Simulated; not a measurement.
# SnO2 (P4_2/mnm): P in place of Sn, part 2 of 3

Aim: put P in place of Sn into a supercell of SnO2 (P4_2/mnm) with 24 atoms, relax the atoms and find what it costs and how the neighbours respond, in several charge states.

DFT PBEsol, scalar-relativistic, plane waves, PAW.

### 4 More of the same log: P_Sn, charge +0, atoms relaxed at the host's cell

Output, continued:

```text
  E_local      = -11030.883149  (includes V_loc(G=0)·N_el)
  E_nonlocal   = 606.935663
  E_hartree    = 5531.522671
  E_xc         = -3860.472555
  E_vxc        = -2213.996462  (∫ρ·V_xc dr)
  E_paw        = -31514.917952  (= ΣΔE_a)
  E_vpaw       = -3166.836929  (= ΣTr[D̂ρ^β])
  E_aug_tail   = 0.038992  (compensation charges beyond the density's cutoff)
  E_ewald      = -15283.992090
  E_core_change = 2.604581  (= ΣΔE_core)
  E_smearing   = -0.001589  (= −TS)
  E_closure    = -0.000000  (closes the sum)
  Σ components = -51360.902356   (vs F -51360.902356, Δ=0.00e0)
--- Forces (eV/Å), atoms counted from 1 ---
  atom   1  P      0.00000000    -0.00000000     0.00000000
  atom   2  Sn     0.00000000     0.00000000     0.00137054
  atom   3  Sn     0.00000000     0.00000000     0.00000000
  atom   4  Sn     0.00000000    -0.00000000    -0.00137054
  atom   5  Sn     0.00000000     0.00000000    -0.00348482
  atom   6  Sn     0.00000000     0.00000000     0.00348482
  atom   7  Sn    -0.00000000     0.00000000     0.01344363
  atom   8  Sn    -0.00000000     0.00000000    -0.01344363
  atom   9  O     -0.01392515     0.01392515     0.00000000
  atom  10  O     -0.00042831     0.00042831    -0.00123555
  atom  11  O      0.00082610    -0.00082610     0.00000000
  atom  12  O     -0.00042831     0.00042831     0.00123555
  atom  13  O      0.01392515    -0.01392515     0.00000000
  atom  14  O      0.00042831    -0.00042831    -0.00123555
  atom  15  O     -0.00082610     0.00082610     0.00000000
  atom  16  O      0.00042831    -0.00042831     0.00123555
  atom  17  O     -0.00057392    -0.00057392     0.00143863
  atom  18  O     -0.00057392    -0.00057392    -0.00143863
  atom  19  O      0.00605236     0.00605236     0.00157527
  atom  20  O      0.00605236     0.00605236    -0.00157527
  atom  21  O      0.00057392     0.00057392     0.00143863
  atom  22  O      0.00057392     0.00057392    -0.00143863
  atom  23  O     -0.00605236    -0.00605236     0.00157527
  atom  24  O     -0.00605236    -0.00605236    -0.00157527
  max |Σ_I F_I| component: 2.17e-19 eV/Å
--- Band table (eV; the first three rows and the last of 16) ---
  k-point 0 ↑: bands = ["-12.4061", "-12.3042", "-12.0472", "-11.9847", "-11.9739", "-11.9384", "-11.9232", "-11.8835", "-11.8531", "-11.8097", "-11.7435", "-11.7200", "-11.5972", "-11.5474", "-11.5415", "-11.5304", "-11.5118", "-11.5093", "-11.4899", "-11.4811", "-11.4685", "-11.4651", "-11.4573", "-11.4561", "-11.4042", "-11.3992", "-11.3633", "-11.2845", "-11.2645", "-11.2331", "-11.2295", "-11.2244", "-11.2199", "-11.1639", "-11.1500", "-10.8458", "-9.2423", "-9.2363", "-8.6791", "-8.5432", "-8.4552", "-8.4464", "-8.4384", "-8.2704", "-8.0720", "-7.9104", "-7.9072", "-7.8564", "-7.2249", "-7.1493", "-6.9893", "-0.8786", "0.7300", "0.7509", "1.4082", "1.7174", "1.8640", "1.9142", "2.8627", "3.3626", "4.1137", "4.2818", "4.2934", "4.3648", "4.5570", "4.6805", "4.7378", "4.7919", "4.8582", "4.8957", "5.1727", "5.3236", "5.4443", "5.4707", "5.5442", "5.6908", "5.7077", "5.7378", "5.9328", "6.1736", "6.4435", "6.5963", "6.6692", "6.9839", "7.0997", "7.1471", "7.2711", "7.4163", "7.5012", "7.6010", "7.6100", "7.6503", "7.8297", "7.8427", "7.8997", "7.9929", "8.0146", "8.0245", "8.7396", "8.8279", "12.2780", "12.7354", "12.8033", "13.1356", "13.1949", "13.7064", "13.8828", "14.4509", "14.7265", "15.9778", "16.3027", "16.6290", "17.0123", "17.1727", "17.3874", "17.5486", "17.9929", "18.2413", "18.4343", "18.4439", "18.5551", "18.5588", "18.6100", "18.9348", "18.9449"]
  k-point 1 ↑: bands = ["-12.3333", "-12.3014", "-12.1754", "-12.1235", "-11.9877", "-11.9835", "-11.9502", "-11.8397", "-11.7793", "-11.6990", "-11.6681", "-11.6286", "-11.5908", "-11.5625", "-11.5499", "-11.5134", "-11.5106", "-11.5102", "-11.5051", "-11.4953", "-11.4820", "-11.4662", "-11.4562", "-11.4559", "-11.4030", "-11.4025", "-11.3562", "-11.2839", "-11.2727", "-11.2330", "-11.2321", "-11.2307", "-11.2189", "-11.1637", "-11.1500", "-10.7967", "-9.7309", "-9.0019", "-8.7528", "-8.7007", "-8.4860", "-8.4731", "-8.4210", "-8.1620", "-8.0994", "-7.7387", "-7.6739", "-7.4952", "-7.2932", "-7.2808", "-7.1535", "-1.1881", "0.5911", "0.7084", "0.8411", "2.1307", "2.4875", "2.7065", "2.7546", "3.3768", "3.6904", "3.9152", "3.9769", "4.3164", "4.6485", "4.8390", "4.9147", "4.9426", "5.1404", "5.2664", "5.2719", "5.3107", "5.3486", "5.4684", "5.5212", "5.6951", "5.8248", "5.9270", "6.0546", "6.0750", "6.1389", "6.1612", "6.3192", "6.3899", "6.8693", "7.1477", "7.2051", "7.4164", "7.5836", "7.6051", "7.6656", "7.7017", "7.7703", "7.8411", "7.8692", "7.9393", "8.0307", "8.0395", "8.5916", "10.4456", "11.7146", "12.5066", "12.6005", "12.6911", "13.0009", "13.9962", "14.6582", "14.9729", "15.2143", "15.5068", "15.8377", "16.4806", "16.6942", "17.0472", "17.2405", "17.2553", "17.3797", "18.0650", "18.1764", "18.5955", "18.6108", "18.9395", "19.0338", "19.0891", "19.3577"]
  k-point 2 ↑: bands = ["-12.3436", "-12.2982", "-12.1381", "-12.1165", "-12.0255", "-11.9910", "-11.9230", "-11.8798", "-11.7718", "-11.7020", "-11.6627", "-11.6020", "-11.5911", "-11.5772", "-11.5362", "-11.5294", "-11.5128", "-11.5056", "-11.4916", "-11.4779", "-11.4696", "-11.4577", "-11.4569", "-11.4140", "-11.4038", "-11.4020", "-11.3562", "-11.2920", "-11.2719", "-11.2356", "-11.2279", "-11.2204", "-11.2189", "-11.1661", "-11.1491", "-10.7975", "-9.5911", "-9.3735", "-9.0292", "-8.5717", "-8.5080", "-8.4777", "-8.3840", "-8.2369", "-8.1826", "-7.7611", "-7.6045", "-7.5523", "-7.2425", "-7.0531", "-6.9237", "-0.9699", "0.8721", "1.0666", "1.2324", "1.6407", "2.1099", "2.3755", "2.9096", "3.0220", "3.3712", "3.7710", "3.9581", "4.2053", "4.2530", "4.3129", "4.4770", "4.6963", "4.7529", "5.2170", "5.2758", "5.3108", "5.4989", "5.5082", "5.5745", "5.6695", "5.6924", "5.8804", "6.3518", "6.5958", "6.6301", "6.8224", "6.8404", "6.9901", "7.0375", "7.1671", "7.2853", "7.3443", "7.5033", "7.5425", "7.5736", "7.5861", "7.6981", "7.8043", "7.8368", "7.8853", "8.0440", "8.0933", "8.5599", "10.3720", "11.9790", "12.6834", "13.0730", "13.2103", "13.3857", "13.5775", "14.1677", "14.6828", "15.2807", "15.6138", "15.9531", "16.1145", "16.6195", "17.1068", "17.1559", "17.4063", "17.4327", "17.7740", "18.0108", "18.5581", "18.7688", "18.8081", "18.8628", "19.1317", "19.1883"]
  k-point 7 ↓: bands = ["-12.4378", "-12.2854", "-12.1573", "-12.1294", "-12.0495", "-11.9836", "-11.9155", "-11.7414", "-11.7409", "-11.6957", "-11.6183", "-11.6164", "-11.5708", "-11.5691", "-11.5566", "-11.5324", "-11.5036", "-11.4992", "-11.4893", "-11.4797", "-11.4587", "-11.4571", "-11.4452", "-11.4106", "-11.4080", "-11.4044", "-11.3612", "-11.2916", "-11.2608", "-11.2347", "-11.2283", "-11.2222", "-11.2208", "-11.1665", "-11.1485", "-10.7554", "-9.4768", "-9.3998", "-9.0656", "-8.9672", "-8.8873", "-8.6960", "-8.6267", "-8.1580", "-7.7808", "-7.6713", "-7.4465", "-7.3549", "-7.1025", "-6.9984", "-6.9528", "-0.6833", "1.1621", "1.2025", "1.4814", "1.7815", "1.9807", "2.1502", "2.5194", "2.7896", "2.9029", "3.4415", "3.6342", "3.6964", "3.9168", "4.0023", "4.5431", "4.7424", "4.9140", "5.0401", "5.0512", "5.2095", "5.3795", "5.8037", "5.8441", "6.1761", "6.2225", "6.4212", "6.5622", "6.6961", "6.7316", "6.8681", "6.9212", "7.0576", "7.0831", "7.1696", "7.2600", "7.3483", "7.4286", "7.4756", "7.5301", "7.5504", "7.7655", "7.7954", "7.8326", "7.8386", "7.9748", "8.0885", "8.3996", "10.8741", "12.7368", "12.8119", "12.8501", "12.9896", "13.4614", "13.9375", "13.9661", "14.5752", "15.0764", "15.6562", "15.7522", "16.1630", "16.5920", "16.7169", "17.1819", "17.2164", "17.2345", "17.6281", "17.7684", "18.0766", "18.7673", "18.8334", "19.0233", "19.1198", "19.4516"]
--- Relaxed structure (6 steps of the walk, 6 accepted, 0 SCFs on fresh bases) ---
  F+E_penalty+E_count = -51360.90235581 eV   max|allowed force component| = 1.393e-2 eV/Å
  atoms:
    - { symbol: P, position: [0.6250000000000001, 0.125, 0.25] }
    - { symbol: Sn, position: [0.8688854456067694, 0.36888544560676934, 0.7377708912135387] }
    - { symbol: Sn, position: [0.125, 0.6250000000000001, 0.25] }
    - { symbol: Sn, position: [0.3811145543932307, 0.8811145543932308, 0.7622291087864614] }
    - { symbol: Sn, position: [0.5038121131147228, 0.5038121131147228, 0.007624226229445472] }
    - { symbol: Sn, position: [0.7461878868852774, 0.7461878868852774, 0.4923757737705545] }
    - { symbol: Sn, position: [0.0017923416817777749, 0.0017923416817777749, 0.00358468336355555] }
    - { symbol: Sn, position: [0.24820765831822225, 0.24820765831822225, 0.4964153166364445] }
    - { symbol: O, position: [0.907135564140688, 0.125, 0.25] }
    - { symbol: O, position: [0.18444758886858004, 0.3769476380214798, 0.7538952760429596] }
    - { symbol: O, position: [0.42804877982031053, 0.6250000000000001, 0.25] }
    - { symbol: O, position: [0.6805523128256206, 0.8730523619785204, 0.7461047239570405] }
    - { symbol: O, position: [0.34286443585931214, 0.125, 0.25] }
    - { symbol: O, position: [0.5694476871743794, 0.37694763802147974, 0.7538952760429596] }
    - { symbol: O, position: [0.8219512201796897, 0.6250000000000002, 0.25] }
    - { symbol: O, position: [0.06555241113142002, 0.8730523619785204, 0.7461047239570405] }
    - { symbol: O, position: [0.5226910364947758, 0.1970754784330896, 0.0453820729895516] }
    - { symbol: O, position: [0.7273089635052242, 0.40169340544353793, 0.4546179270104484] }
    - { symbol: O, position: [-0.002475748452934923, 0.6919316396346391, -0.004951496905869846] }
    - { symbol: O, position: [0.2524757484529349, 0.946883136540509, 0.5049514969058698] }
    - { symbol: O, position: [0.522691036494776, 0.8483065945564622, 0.0453820729895516] }
    - { symbol: O, position: [0.7273089635052242, 0.05292452156691041, 0.4546179270104484] }
    - { symbol: O, position: [-0.002475748452934923, 0.3031168634594912, -0.004951496905869846] }
    - { symbol: O, position: [0.2524757484529349, 0.558068360365361, 0.5049514969058698] }
--- Löwdin populations: 24 sites ---
  site symbol       q [e]    m [muB]
     0      P      3.1120     0.0000
     1     Sn     12.3898     0.0000
     2     Sn     12.3381     0.0000
     3     Sn     12.3898     0.0000
     4     Sn     12.3737     0.0000
     5     Sn     12.3737     0.0000
     6     Sn     12.3914     0.0000
     7     Sn     12.3914     0.0000
     8      O      6.7308     0.0000
     9      O      6.7681     0.0000
    10      O      6.7706     0.0000
    11      O      6.7681     0.0000
    12      O      6.7308     0.0000
    13      O      6.7681     0.0000
    14      O      6.7706     0.0000
    15      O      6.7681     0.0000
    16      O      6.7200     0.0000
    17      O      6.7200     0.0000
    18      O      6.7758     0.0000
    19      O      6.7758     0.0000
    20      O      6.7200     0.0000
    21      O      6.7200     0.0000
    22      O      6.7758     0.0000
    23      O      6.7758     0.0000
  spilling = 0.005939 (of n_electrons = 199.000000)
```

Wall time 75 s (8 threads of Arm Neoverse V1, shared host); peak memory 1.8 GiB.

The steps of the relaxation:

| step | energy from step 1 (eV/cell) | largest force component (eV/Å) |
| --- | --- | --- |
| 1 | 0.0000 | 1.4221 |
| 2 | -0.7307 | 1.0818 |
| 3 | -1.6509 | 0.4903 |
| 4 | -1.6536 | 0.4791 |
| 5 | -1.6912 | 0.0849 |
| 6 | -1.6928 | 0.0139 |

Step 1 is the start.

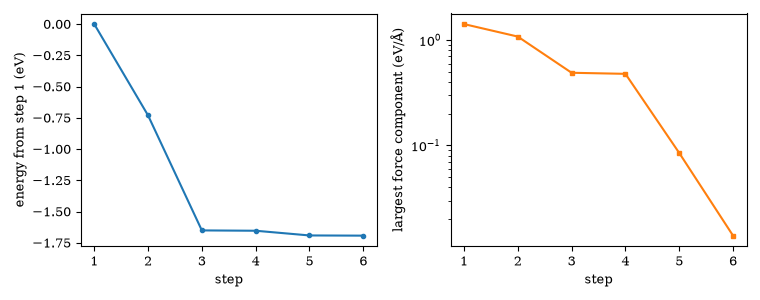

Energy and largest force along the relaxation.

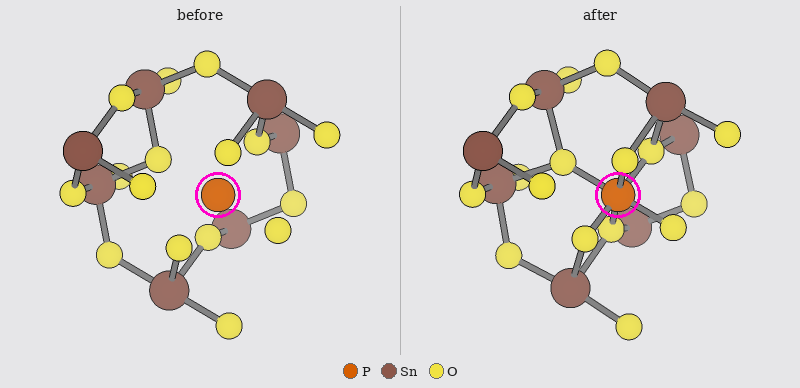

Before and after, at one scale. Each atom of the cell is drawn once, at one copy chosen for all pictures, so bonds across the cell's faces may be missing.

The largest move, 0.32 Å, is shared by several atoms, O22 among them.

Result: free energy -51360.902 eV, no gap on the mesh, cell moment 0.00 μB.

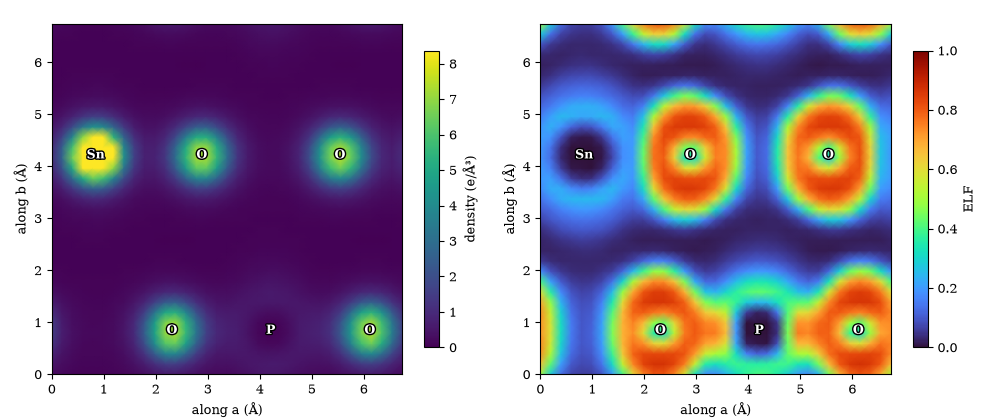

Density (left) and ELF (right) in a lattice plane of the grid's cell (edges 6.74 and 6.74 Å, at 0.250 of the third edge), which holds P and Sn and O. Only atoms in the plane are labelled; the density scale stops at 8.37 e/Å³. Both are smooth fields of the valence electrons: close to the nuclei they are not physical.

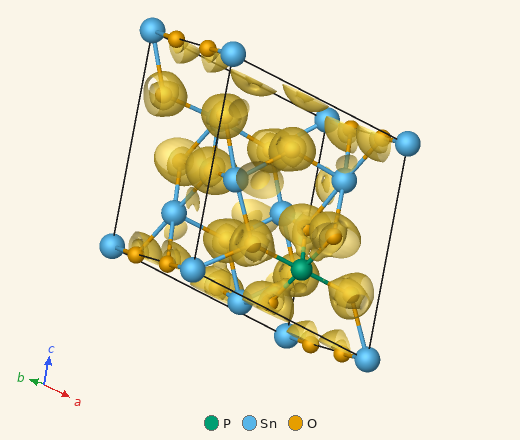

Surface of ELF = 0.77, drawn in one cell.

Outside the cores ELF peaks at 0.88 beside O, off the lines to its neighbours, 0.6 Å from O; 0.83 in the shell around O, 0.6 Å from O; 0.82 on the P–O line, 0.8 Å from P.

### 5 Charge +1, atoms relaxed

File input.yaml:

```yaml
crystal:
  lattice:
    - [-4.7684401124, 4.7684401124, 0.0]
    - [-4.7684401124, -4.7684401124, 0.0]
    - [4.7684401124, 0.0, 6.4247916922]
  atoms:
    - { symbol: P, position: [0.625, 0.125, 0.25] }
    - { symbol: Sn, position: [0.8688854456, 0.3688854456, 0.7377708912] }
    - { symbol: Sn, position: [0.125, 0.625, 0.25] }
    - { symbol: Sn, position: [0.3811145544, 0.8811145544, 0.7622291088] }
    - { symbol: Sn, position: [0.5038121131, 0.5038121131, 0.0076242262] }
    - { symbol: Sn, position: [0.7461878869, 0.7461878869, 0.4923757738] }
    - { symbol: Sn, position: [0.0017923417, 0.0017923417, 0.0035846834] }
    - { symbol: Sn, position: [0.2482076583, 0.2482076583, 0.4964153166] }
    - { symbol: O, position: [0.9071355641, 0.125, 0.25] }
    - { symbol: O, position: [0.1844475889, 0.376947638, 0.753895276] }
    - { symbol: O, position: [0.4280487798, 0.625, 0.25] }
    - { symbol: O, position: [0.6805523128, 0.873052362, 0.746104724] }
    - { symbol: O, position: [0.3428644359, 0.125, 0.25] }
    - { symbol: O, position: [0.5694476872, 0.376947638, 0.753895276] }
    - { symbol: O, position: [0.8219512202, 0.625, 0.25] }
    - { symbol: O, position: [0.0655524111, 0.873052362, 0.746104724] }
    - { symbol: O, position: [0.5226910365, 0.1970754784, 0.045382073] }
    - { symbol: O, position: [0.7273089635, 0.4016934054, 0.454617927] }
    - { symbol: O, position: [-0.0024757485, 0.6919316396, -0.0049514969] }
    - { symbol: O, position: [0.2524757485, 0.9468831365, 0.5049514969] }
    - { symbol: O, position: [0.5226910365, 0.8483065946, 0.045382073] }
    - { symbol: O, position: [0.7273089635, 0.0529245216, 0.454617927] }
    - { symbol: O, position: [-0.0024757485, 0.3031168635, -0.0049514969] }
    - { symbol: O, position: [0.2524757485, 0.5580683604, 0.5049514969] }
  host:
    lattice:
      - [4.7684401124, 0.0, 0.0]
      - [0.0, 4.7684401124, 0.0]
      - [0.0, 0.0, 3.2123958461]
    atoms:
      - { symbol: Sn, position: [0.5, 0.5, 0.5] }
      - { symbol: Sn, position: [0.0, 0.0, 0.0] }
      - { symbol: O, position: [0.1937455547, 0.8062544453, 0.5] }
      - { symbol: O, position: [0.8062544453, 0.1937455547, 0.5] }
      - { symbol: O, position: [0.3062544453, 0.3062544453, 0.0] }
      - { symbol: O, position: [0.6937455547, 0.6937455547, 0.0] }
total_charge: 1
basis:
  ecutwfc: 420
  xc_grid: 2
kpoints:
  mp_grid: { grid: [3, 3, 3], shift: [0.0, 0.0, 0.0] }
hamiltonian:
  xc: pbesol
scf:
  occupations: { method: gaussian, width: 0.02 }
output:
  forces: true
  stress: false
  eigenvalues: true
  charged_corrections:
    defect_position: [0.625, 0.125, 0.25]
    epsilon: [[13.4816, 0.0, 0.0], [0.0, 13.4816, 0.0], [0.0, 0.0, 10.4263]]
relax:
  adjacent_minimum: "off"
  f_tol: 0.03
  max_steps: 40
```

Command:

```
$ dft run input.yaml --threads 8 --pin off --max-ram 16384MiB --backend cpu --events-out ev --progress --plain --runs-dir out
```

The program printed (excerpt; [...] marks lines left out):

```text
Warning: RAYON_NUM_THREADS=8 ignored (pool sized by the plan → 8); use --threads N
[...]
[... 5 set-up lines as earlier in the session ...]
[...]
Crystal: 24 atoms, lattice volume = 292.174 Å³
[...]
SCF converged after 6 iterations
Free energy (F): -51371.277486 eV
[...]
E sigma→0 (E₀):  -51371.277486 eV
Entropy (-TS):   -0.000000 eV (-0.000 meV/atom)
Fermi energy:    8.763926 eV
[...]
--- Forces (eV/Å), atoms counted from 1 ---
  atom   1  P      0.00000000    -0.00000000     0.00000000
  atom   2  Sn     0.00000000    -0.00000000    -0.02116516
  atom   3  Sn     0.00000000     0.00000000     0.00000000
  atom   4  Sn     0.00000000    -0.00000000     0.02116516
```

(Continued in part 3 of 3.)
